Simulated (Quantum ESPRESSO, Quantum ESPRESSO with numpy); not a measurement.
## ZrO2 (Cubic zirconia): Seebeck coefficient, 300 K against p-type doping, fitted and tested on a withheld row

The database entry behind the starting cell differs from later determinations by our own check (about 0.5 % short), so it need not match the best structure at ambient conditions.

System: ZrO2 (Cubic zirconia), 1 Zr and 2 O in the cell, space group Fm-3m. Cell as run: a = 3.585, b = 3.585, c = 3.585 Å, angles 60.0, 60.0, 60.0°, 3 atoms. From the study “ZrO2 (Cubic zirconia): band edges, effective masses and transport”.

Method: DFT PBE, scalar-relativistic, plane waves, PseudoDojo norm-conserving pseudopotentials (Quantum ESPRESSO 7.5). Settings shared by all rows: cutoff 84 Ry. Semilocal functionals usually give gaps that are too small, and light masses that are too light along with them. Spin–orbit coupling is left out, which can shift and split bands of the heavier elements.

Mean of the diagonal.

Results; the value marked ? is withheld:

```csv
p-type doping (cm⁻³),"Seebeck coefficient, 300 K (μV/K)"
1.000e17,841.5
1.000e18,643.1
3.000e18,?
1.000e19,445.1
3.000e19,351.2
1.000e20,250.5
3.000e20,164.0
1.000e21,86.9
```

What Seebeck coefficient, 300 K should the row at p-type doping = 3.000e18 cm⁻³ hold? Fit a suitable law to the other rows.

**Law.** For a non-degenerate semiconductor the Seebeck coefficient moves by (k/e) ln 10 = 198 μV/K for each decade of carriers, a straight line in log10 n. Only rows with |S| over 200 μV/K (a picked bound, near the onset of degeneracy) and past any maximum of |S| are used. In symbols, S = c0 + c1 log10 n, with Seebeck coefficient, 300 K in μV/K.

**Fit.** Least squares on 5 rows: the means are 18.6954 for log10 n and 506.28 for the value; the sums about the means are Sxx = 5.76362 and Sxy = -1137.01. So c1 = Sxy/Sxx = -197.274 and c0 = 506.28 − c1 × 18.6954 = 4194.4.

```csv
p-type doping (cm⁻³),log10 n,computed,fit,computed − fit
1.000e17,17,841.5,840.74,0.76
1.000e18,18,643.1,643.47,-0.37
1.000e19,19,445.1,446.19,-1.09
3.000e19,19.477,351.2,352.09,-0.89
1.000e20,20,250.5,248.92,1.58
```

The slope is -197 μV/K a decade, 99 % of the non-degenerate 198.

**Prediction.** At p-type doping = 3.000e18 cm⁻³, log10 n = 18.477, so the law predicts 549.37 μV/K. The computed value is 548.5 μV/K, 0.87 below the prediction (0.2 % of it). The row lies between fitted rows, so this is an interpolation. The miss is about equal to the rms residual of the fit, 1.02.

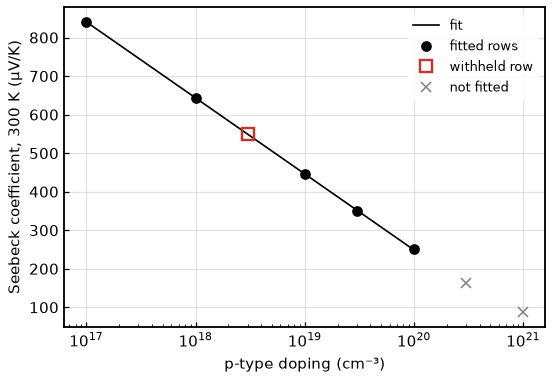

The rows, the fitted law and the withheld row.

Wall times in the study that this comes from, which may hold more runs than are used here (Quantum ESPRESSO's pw.x, PBE, ZrO2, 3 atoms, cutoff 84 Ry), all on 8 MPI ranks of Intel Xeon 6975P-C (Granite Rapids), shared host:

| run | k-mesh | dense mesh | runs | wall time |
| --- | --- | --- | --- | --- |
| SCF | 6×6×6 | – | 1 | 2.3 s |
| SCF | 8×8×8 | – | 1 | 4.2 s |
| states at fixed density | 20×20×20 | 20×20×20 | 1 | 8.5 s |
| bands at fixed density | – | – | 3 | 2.1 to 9.4 s each |

Each time is that of one step. Some steps read the files of earlier runs, which need not all be listed here.

[Launcher and loader lines and one remark on files are left out of these logs.]

[Logs are printed without paths, hosts, clocks, repeated set-up lines and the standing remarks that a program may print on its own settings, such as how far it seeks lower states.]

[Hosts, paths, dates, database ids (printed as entryN), source tags and the programs' standing remarks are cut or masked in the printed files.]
